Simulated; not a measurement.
# Hg vacancy in Al₂HgS₄: how the atoms around it move

A Hg vacancy in Al₂HgS₄, a crystal with space group Fd3̄m: charge state −2, in a supercell of 55 atoms. The atoms were relaxed with PBEsol.

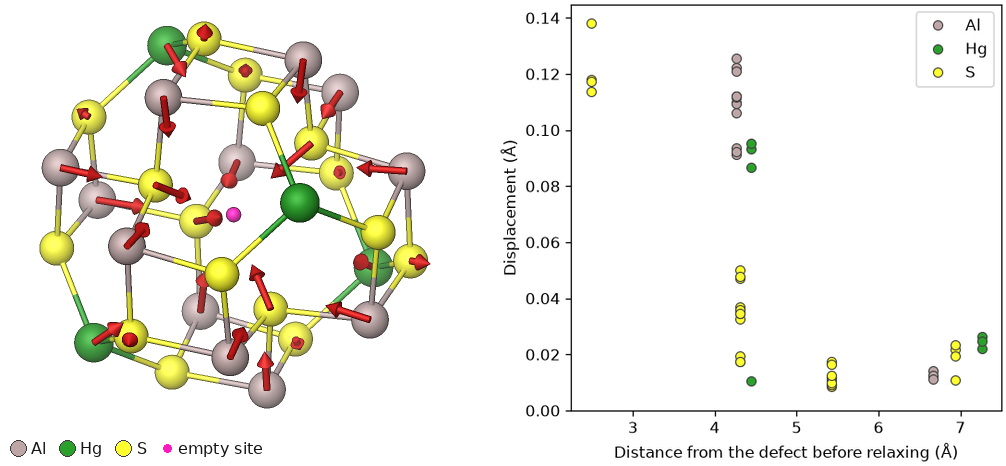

Left: the surroundings of the defect before relaxing, with arrows 11 times as long as the displacements. Right: how far each atom moves.

The nearest neighbours of the empty site are four S. Their distance from it shrinks from 2.49 to 2.36 Å on average. The largest displacement is 0.14 Å; beyond 5.1 Å, half the shortest distance between a defect and its periodic image, no atom moves by more than 0.03 Å.

Cost of the run (relaxation of atoms, PBEsol, Al16Hg7S32, 55 atoms, charge -2, k-mesh 1×1×1, cutoff 420 eV): 48 s of wall time on 4 threads of Arm Neoverse V2, shared host.
